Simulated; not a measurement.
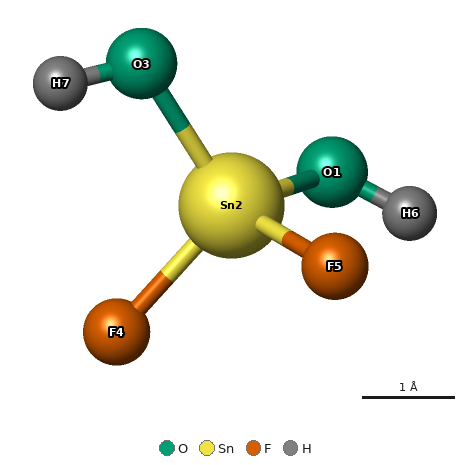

Figure 1. The structure as given in the input (ball-and-stick view, seen at a tilt; atoms are numbered from 1 in the order of the input). Sticks mark near contacts. Bond lengths as drawn: F–Sn 1.90 Å, H–O 0.96 Å and O–Sn 1.92 Å.

## Run report: SnH₂O₂F₂, molecular dynamics (part 1 of 2)

System: SnH₂O₂F₂, SMILES [OH][Sn]([OH])([F])[F].
Method: RKS PBE-d3bjatm/def2-SVP.

The geometry comes from this level: PBE0-D4/def2-TZVP. Figures and captions count atoms from 1; the log counts them from 0 in places.

## The input
```yaml
crystal:
  periodic: [false, false, false]
  atoms:
    - {symbol: O, position_ang: [-1.319620, 0.597139, 1.091255]}
    - {symbol: Sn, position_ang: [-0.031372, -0.060227, -0.174306]}
    - {symbol: O, position_ang: [1.737765, -0.112187, 0.574571]}
    - {symbol: F, position_ang: [-0.443579, -1.810858, -0.783562]}
    - {symbol: F, position_ang: [-0.132575, 1.044089, -1.715758]}
    - {symbol: H, position_ang: [-1.984144, 1.157338, 0.678174]}
    - {symbol: H, position_ang: [2.234725, -0.883295, 0.283926]}
basis:
  gaussian: {orbitals: def2-SVP}
hamiltonian: {xc: {name: PBE}, dispersion: d3bjatm}
md: {timestep: 0.5 fs, n_steps: 30, ensemble: nvt_langevin, temperature: 300, initial_velocities: maxwell_boltzmann, friction: 0.01, seed: 814}
```

Command:
```bash
dft run in.yaml --threads 4 --pin off --events-out ev --progress --plain --max-ram 10444MiB
```

## What the program printed
```
Functional definition: PBE
  name "PBE"
  cite "Perdew, Burke & Ernzerhof, Phys. Rev. Lett. 77, 3865 (1996) doi:10.1103/PhysRevLett.77.3865"
  parent pbe
  parameter kappa = 0.804
  parameter beta = 0.06672455060314922
  exchange = pbe_x(kappa = kappa, mu = beta*pi^2/3)
  correlation = pbe_c(beta = beta)
989 factors; their error is unknown
mean field evaluation 1: about -15362.3183 eV, gradient 9.0e1 eV
mean field evaluation 2: about -15289.1902 eV, gradient 2.0e2 eV
mean field evaluation 4: about -15375.8941 eV, gradient 2.0e1 eV
mean field evaluation 8: about -15376.5228 eV, gradient 1.3e-1 eV
mean field evaluation 16: about -15376.4900 eV, gradient 2.2e-4 eV
mean field -15376.49000015 eV, -565.0755849463 hartree, gradient 2.3e-5 eV, S^2 0.000000; 0 other end points of the search recorded, 0 dependent functions left out
the calculation of the forces begins
reference -15376.49003964 eV, -565.0755863974 hartree; 29, 29 occupied and 63, 63 virtual orbitals, 989 factors
md step     0: t =     0.00 fs  T =   257.1 K  F+E_penalty+E_count = -15376.59694606 eV  E_kin = 0.232668 eV  (27 SCF iters)
these checks for a lower state are left out or cut short: starts, cluster_reference, orbital_swaps, neighbouring_geometries, increment
989 factors; their error is unknown
mean field -15376.48567828 eV, -565.0754261205 hartree, gradient 1.9e-5 eV, S^2 0.000000; 0 other end points of the search recorded, 0 dependent functions left out
the calculation of the forces begins
reference -15376.48571778 eV, -565.0754275722 hartree; 29, 29 occupied and 63, 63 virtual orbitals, 989 factors
md step     1: t =     0.50 fs  T =   259.5 K  F+E_penalty+E_count = -15376.59268969 eV  E_kin = 0.234831 eV  (28 SCF iters)
[... from here on the SCF iterations and repeated set-up lines of each step are left out, up to the last step ...]
md step     2: t =     1.00 fs  T =   250.5 K  F+E_penalty+E_count = -15376.58731771 eV  E_kin = 0.226696 eV  (29 SCF iters)
md step     3: t =     1.50 fs  T =   250.4 K  F+E_penalty+E_count = -15376.57984301 eV  E_kin = 0.226525 eV  (29 SCF iters)
md step     4: t =     2.00 fs  T =   238.1 K  F+E_penalty+E_count = -15376.56954043 eV  E_kin = 0.215398 eV  (29 SCF iters)
md step     5: t =     2.50 fs  T =   217.3 K  F+E_penalty+E_count = -15376.55744143 eV  E_kin = 0.196611 eV  (29 SCF iters)
md step     6: t =     3.00 fs  T =   205.0 K  F+E_penalty+E_count = -15376.54562418 eV  E_kin = 0.185512 eV  (29 SCF iters)
md step     7: t =     3.50 fs  T =   178.4 K  F+E_penalty+E_count = -15376.53630769 eV  E_kin = 0.161429 eV  (29 SCF iters)
md step     8: t =     4.00 fs  T =   174.5 K  F+E_penalty+E_count = -15376.53127500 eV  E_kin = 0.157927 eV  (30 SCF iters)
md step     9: t =     4.50 fs  T =   166.2 K  F+E_penalty+E_count = -15376.53088618 eV  E_kin = 0.150407 eV  (28 SCF iters)
md step    10: t =     5.00 fs  T =   188.9 K  F+E_penalty+E_count = -15376.53424896 eV  E_kin = 0.170933 eV  (29 SCF iters)
md step    11: t =     5.50 fs  T =   188.1 K  F+E_penalty+E_count = -15376.53832672 eV  E_kin = 0.170225 eV  (29 SCF iters)
md step    12: t =     6.00 fs  T =   198.6 K  F+E_penalty+E_count = -15376.54063255 eV  E_kin = 0.179706 eV  (29 SCF iters)
md step    13: t =     6.50 fs  T =   206.9 K  F+E_penalty+E_count = -15376.54010792 eV  E_kin = 0.187191 eV  (30 SCF iters)
md step    14: t =     7.00 fs  T =   206.8 K  F+E_penalty+E_count = -15376.53714290 eV  E_kin = 0.187095 eV  (28 SCF iters)
md step    15: t =     7.50 fs  T =   225.1 K  F+E_penalty+E_count = -15376.53408450 eV  E_kin = 0.203656 eV  (30 SCF iters)
md step    16: t =     8.00 fs  T =   218.2 K  F+E_penalty+E_count = -15376.53424056 eV  E_kin = 0.197462 eV  (29 SCF iters)
md step    17: t =     8.50 fs  T =   198.2 K  F+E_penalty+E_count = -15376.54039491 eV  E_kin = 0.179334 eV  (29 SCF iters)
md step    18: t =     9.00 fs  T =   207.0 K  F+E_penalty+E_count = -15376.55069593 eV  E_kin = 0.187283 eV  (28 SCF iters)
md step    19: t =     9.50 fs  T =   221.6 K  F+E_penalty+E_count = -15376.56232904 eV  E_kin = 0.200529 eV  (30 SCF iters)
md step    20: t =    10.00 fs  T =   228.0 K  F+E_penalty+E_count = -15376.57248839 eV  E_kin = 0.206305 eV  (30 SCF iters)
md step    21: t =    10.50 fs  T =   251.3 K  F+E_penalty+E_count = -15376.58041242 eV  E_kin = 0.227418 eV  (29 SCF iters)
md step    22: t =    11.00 fs  T =   255.5 K  F+E_penalty+E_count = -15376.58633763 eV  E_kin = 0.231211 eV  (29 SCF iters)
md step    23: t =    11.50 fs  T =   251.3 K  F+E_penalty+E_count = -15376.59158169 eV  E_kin = 0.227416 eV  (29 SCF iters)
md step    24: t =    12.00 fs  T =   245.9 K  F+E_penalty+E_count = -15376.59769449 eV  E_kin = 0.222501 eV  (29 SCF iters)
md step    25: t =    12.50 fs  T =   259.9 K  F+E_penalty+E_count = -15376.60543952 eV  E_kin = 0.235131 eV  (28 SCF iters)
md step    26: t =    13.00 fs  T =   264.2 K  F+E_penalty+E_count = -15376.61593529 eV  E_kin = 0.239077 eV  (28 SCF iters)
md step    27: t =    13.50 fs  T =   271.2 K  F+E_penalty+E_count = -15376.62778396 eV  E_kin = 0.245350 eV  (28 SCF iters)
md step    28: t =    14.00 fs  T =   280.1 K  F+E_penalty+E_count = -15376.63902297 eV  E_kin = 0.253450 eV  (29 SCF iters)
md step    29: t =    14.50 fs  T =   299.1 K  F+E_penalty+E_count = -15376.64858310 eV  E_kin = 0.270649 eV  (29 SCF iters)
these checks for a lower state are left out or cut short: starts, cluster_reference, orbital_swaps, neighbouring_geometries, increment
989 factors; their error is unknown
mean field -15376.54971751 eV, -565.0777795187 hartree, gradient 1.9e-5 eV, S^2 0.000000; 0 other end points of the search recorded, 0 dependent functions left out
the calculation of the forces begins
reference -15376.54975678 eV, -565.0777809618 hartree; 29, 29 occupied and 63, 63 virtual orbitals, 989 factors
989 factors; their error is unknown
mean field evaluation 256: about -15376.5759 eV, gradient 9.8e-1 eV
mean field -15376.54971751 eV, -565.0777795187 hartree, gradient 1.9e-5 eV, S^2 0.000000; 1 other end points of the search recorded, 0 dependent functions left out
the calculation of the forces begins
reference -15376.54975678 eV, -565.0777809618 hartree; 29, 29 occupied and 63, 63 virtual orbitals, 989 factors
md step    30: t =    15.00 fs  T =   328.7 K  F+E_penalty+E_count = -15376.65566623 eV  E_kin = 0.297408 eV  (29 SCF iters)
```

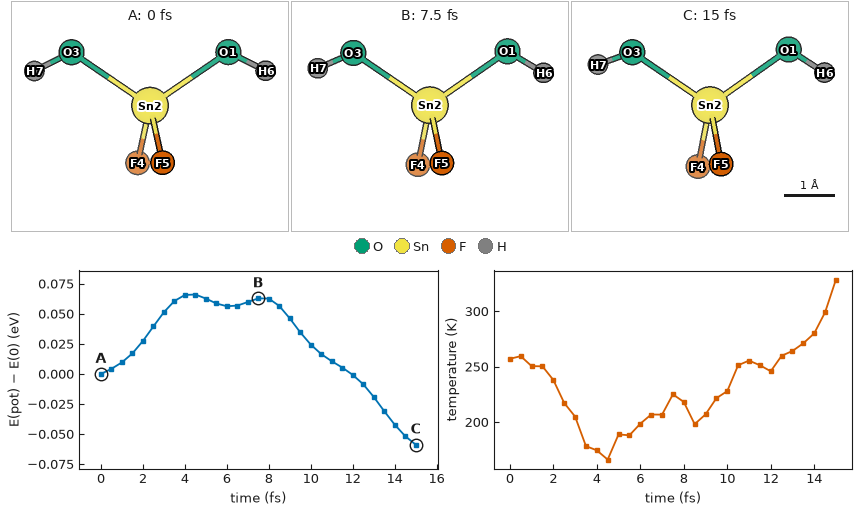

Figure 2. Frames of the molecular dynamics (ball-and-stick, seen at a tilt) above the curves, on which the letters mark them. The trajectory kept here has 31 frames over 15 fs. The temperature starts at 257 K, ranges from 166 to 329 K and averages 250 K over the second half. The potential energy ends 0.059 eV below its first value. After an unweighted best fit of the last frame on the first, the root-mean-square displacement is 0.08 Å.

```
Total energy: -15376.65570549 eV, -565.0816745053 hartree
Atom 0 at    -1.364234     0.529927     1.132799 Å, force    -0.265971     0.109654     0.380459 eV/Å
Atom 1 at    -0.032067    -0.068346    -0.161840 Å, force    -1.060372    -0.882252    -1.357150 eV/Å
Atom 2 at     1.719738    -0.037809     0.596029 Å, force     1.470306    -0.012668     0.699738 eV/Å
Atom 3 at    -0.417042    -1.871908    -0.887404 Å, force     0.150645     0.609032     0.320510 eV/Å
Atom 4 at    -0.105906     1.078395    -1.731288 Å, force    -0.065135     0.067505     0.005050 eV/Å
Atom 5 at    -2.025109     1.041713     0.632848 Å, force    -0.293505     0.159932    -0.019709 eV/Å
Atom 6 at     2.172638    -0.894939     0.480572 Å, force     0.064030    -0.051202    -0.028899 eV/Å
Dipole moment:     0.017796    -0.006255     0.186178 e Å
```

## Trajectory as extended XYZ (Å, eV, eV/Å), 31 frames, from step=0 to step=30
```
7
Properties=species:S:1:pos:R:3:forces:R:3 step=0 time_fs=0.0 energy=-15376.59695 temperature=257.1
O    -1.3196    0.5971    1.0913   -0.3245  -0.0053   1.2605
Sn   -0.0314   -0.0602   -0.1743    0.0169   0.0212   0.0706
O     1.7378   -0.1122    0.5746    0.8160   0.6239   0.7995
F    -0.4436   -1.8109   -0.7836   -0.2913  -1.2178  -0.4223
F    -0.1326    1.0441   -1.7158   -0.0657   0.7684  -1.0730
H    -1.9841    1.1573    0.6782   -0.4906   0.4262  -0.3751
H     2.2347   -0.8833    0.2839    0.3393  -0.6167  -0.2601
7
Properties=species:S:1:pos:R:3:forces:R:3 step=1 time_fs=0.5 energy=-15376.59269 temperature=259.5
O    -1.3191    0.5937    1.0901   -0.4561   0.0889   1.2515
Sn   -0.0311   -0.0601   -0.1737   -0.0661  -0.0384  -0.0384
O     1.7328   -0.1095    0.5744    1.0981   0.3873   0.7668
F    -0.4425   -1.8108   -0.7871   -0.2824  -1.1886  -0.4123
F    -0.1316    1.0441   -1.7151   -0.0675   0.7749  -1.0771
H    -1.9843    1.1547    0.6743   -0.4184   0.3616  -0.3197
H     2.2338   -0.8862    0.2877    0.1925  -0.3857  -0.1708
7
Properties=species:S:1:pos:R:3:forces:R:3 step=2 time_fs=1.0 energy=-15376.58732 temperature=250.5
O    -1.3187    0.5904    1.0891   -0.6188   0.2093   1.2193
Sn   -0.0308   -0.0600   -0.1730   -0.1500  -0.1045  -0.1447
O     1.7281   -0.1067    0.5744    1.3879   0.1333   0.7298
F    -0.4415   -1.8108   -0.7910   -0.2716  -1.1522  -0.3994
F    -0.1306    1.0441   -1.7142   -0.0694   0.7826  -1.0826
H    -1.9849    1.1530    0.6699   -0.3123   0.2687  -0.2438
H     2.2330   -0.8898    0.2914    0.0342  -0.1373  -0.0787
7
Properties=species:S:1:pos:R:3:forces:R:3 step=3 time_fs=1.5 energy=-15376.57984 temperature=250.4
O    -1.3184    0.5872    1.0882   -0.8057   0.3505   1.1688
Sn   -0.0305   -0.0599   -0.1722   -0.2308  -0.1771  -0.2507
O     1.7238   -0.1039    0.5746    1.6908  -0.1466   0.6860
F    -0.4407   -1.8112   -0.7949   -0.2593  -1.1093  -0.3840
F    -0.1296    1.0440   -1.7134   -0.0714   0.7899  -1.0877
H    -1.9858    1.1519    0.6646   -0.1815   0.1546  -0.1509
H     2.2326   -0.8946    0.2955   -0.1422   0.1380   0.0185
7
Properties=species:S:1:pos:R:3:forces:R:3 step=4 time_fs=2.0 energy=-15376.56954 temperature=238.1
O    -1.3182    0.5840    1.0873   -0.9911   0.4912   1.1142
Sn   -0.0302   -0.0598   -0.1715   -0.3033  -0.2521  -0.3533
O     1.7199   -0.1011    0.5749    1.9796  -0.4204   0.6449
F    -0.4397   -1.8117   -0.7988   -0.2461  -1.0634  -0.3671
F    -0.1286    1.0439   -1.7127   -0.0734   0.7965  -1.0916
H    -1.9867    1.1506    0.6587   -0.0515   0.0405  -0.0559
H     2.2323   -0.8998    0.3001   -0.3142   0.4077   0.1087
7
Properties=species:S:1:pos:R:3:forces:R:3 step=5 time_fs=2.5 energy=-15376.55744 temperature=217.3
O    -1.3181    0.5809    1.0866   -1.1634   0.6219   1.0614
Sn   -0.0299   -0.0599   -0.1708   -0.3722  -0.3195  -0.4568
O     1.7163   -0.0982    0.5751    2.2275  -0.6460   0.6208
F    -0.4386   -1.8124   -0.8027   -0.2331  -1.0183  -0.3501
F    -0.1276    1.0438   -1.7122   -0.0752   0.7980  -1.0887
H    -1.9877    1.1487    0.6526    0.0676  -0.0648   0.0346
H     2.2312   -0.9045    0.3047   -0.4512   0.6287   0.1789
7
Properties=species:S:1:pos:R:3:forces:R:3 step=6 time_fs=3.0 energy=-15376.54562 temperature=205.0
O    -1.3181    0.5779    1.0862   -1.3136   0.7366   1.0066
Sn   -0.0297   -0.0601   -0.1701   -0.4507  -0.3802  -0.5572
O     1.7129   -0.0953    0.5751    2.4299  -0.8136   0.6157
F    -0.4377   -1.8133   -0.8064   -0.2188  -0.9687  -0.3313
F    -0.1268    1.0438   -1.7118   -0.0769   0.7951  -1.0803
H    -1.9889    1.1464    0.6467    0.1730  -0.1586   0.1183
H     2.2283   -0.9082    0.3089   -0.5429   0.7893   0.2282
7
Properties=species:S:1:pos:R:3:forces:R:3 step=7 time_fs=3.5 energy=-15376.53631 temperature=178.4
O    -1.3183    0.5752    1.0863   -1.4284   0.8248   0.9555
Sn   -0.0295   -0.0603   -0.1695   -0.5322  -0.4370  -0.6466
O     1.7098   -0.0925    0.5753    2.5750  -0.9143   0.6276
F    -0.4370   -1.8147   -0.8100   -0.2032  -0.9139  -0.3105
F    -0.1259    1.0439   -1.7116   -0.0784   0.7901  -1.0694
H    -1.9899    1.1435    0.6413    0.2536  -0.2312   0.1877
H     2.2243   -0.9104    0.3128   -0.5864   0.8815   0.2556
7
Properties=species:S:1:pos:R:3:forces:R:3 step=8 time_fs=4.0 energy=-15376.53127 temperature=174.5
O    -1.3187    0.5727    1.0867   -1.4997   0.8794   0.9154
Sn   -0.0294   -0.0606   -0.1690   -0.6071  -0.4923  -0.7223
O     1.7071   -0.0899    0.5755    2.6465  -0.9221   0.6639
F    -0.4365   -1.8161   -0.8135   -0.1874  -0.8571  -0.2887
F    -0.1250    1.0439   -1.7114   -0.0798   0.7845  -1.0576
H    -1.9905    1.1396    0.6361    0.2993  -0.2740   0.2371
H     2.2197   -0.9104    0.3184   -0.5718   0.8815   0.2521
7
Properties=species:S:1:pos:R:3:forces:R:3 step=9 time_fs=4.5 energy=-15376.53089 temperature=166.2
O    -1.3192    0.5703    1.0876   -1.5187   0.8940   0.8909
Sn   -0.0293   -0.0609   -0.1684   -0.6762  -0.5491  -0.7822
O     1.7049   -0.0876    0.5757    2.6441  -0.8357   0.7227
F    -0.4360   -1.8177   -0.8169   -0.1712  -0.7971  -0.2653
F    -0.1244    1.0438   -1.7110   -0.0813   0.7805  -1.0471
H    -1.9900    1.1347    0.6313    0.3005  -0.2799   0.2615
H     2.2141   -0.9087    0.3252   -0.4972   0.7873   0.2195
7
Properties=species:S:1:pos:R:3:forces:R:3 step=10 time_fs=5.0 energy=-15376.53425 temperature=188.9
O    -1.3199    0.5681    1.0888   -1.4822   0.8649   0.8909
Sn   -0.0292   -0.0612   -0.1678   -0.7408  -0.6037  -0.8372
O     1.7030   -0.0854    0.5760    2.5632  -0.6460   0.8041
F    -0.4355   -1.8195   -0.8204   -0.1540  -0.7325  -0.2397
F    -0.1237    1.0438   -1.7110   -0.0826   0.7732  -1.0318
H    -1.9883    1.1289    0.6270    0.2506  -0.2438   0.2549
H     2.2066   -0.9050    0.3328   -0.3541   0.5880   0.1589
```

Timing: the run behind this (7 atoms in its input) took 15 s on 4 threads of Intel Xeon 6975P-C. The host was shared with other jobs. The program was a development build.
